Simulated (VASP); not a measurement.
# Structure of Mg₃Si₄H₂O₁₂

Talc (Mg₃Si₄H₂O₁₂) (space group P1̄, No. 2), with a = 5.306 Å, b = 5.306 Å, c = 9.617 Å, α = 81.4°, β = 85.4° and γ = 60.1°. Cell and atoms were relaxed with PBEsol in VASP.

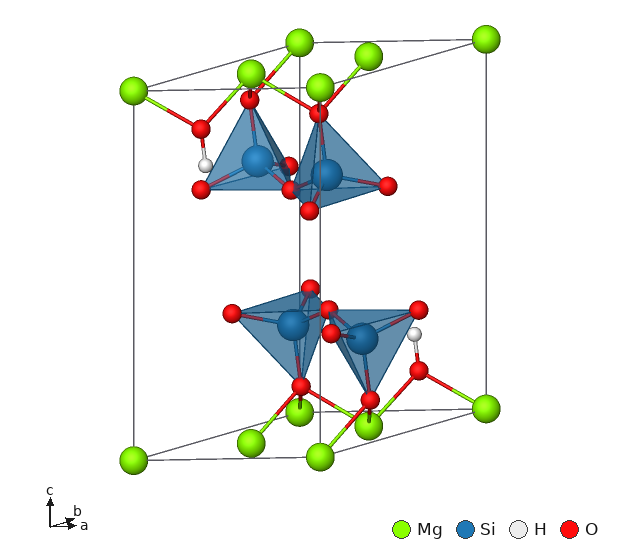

The Si atoms sit inside the shaded polyhedra. The frame is the conventional cell. Atoms beyond the cell are drawn where they complete the neighbours of those inside.

Around each Mg lie six O, at the corners of an octahedron, 2.05–2.08 Å away. Around each Si lie four O, at the corners of a regular tetrahedron, 1.63–1.64 Å away. Each H has one O neighbour, 0.97 Å away. The MgO₆ octahedra share edges with one another. The SiO₄ tetrahedra share corners with one another. The bonds drawn link the atoms into layers; none run from one layer to the next.

The conventional cell holds 1 formula unit in 232.0 Å³, which makes a density of 2.71 g/cm³. The relaxed cell's volume is 2.3 % larger than the measured one.

Cost of the run (VASP, cell relaxation, PBEsol, Mg3Si4H2O12, 21 atoms, k-mesh 4×4×2, cutoff 520 eV): 22 min of wall time on 8 MPI ranks of Intel Xeon Platinum 8259CL at 2.50GHz (Skylake/Cascade Lake), shared host.
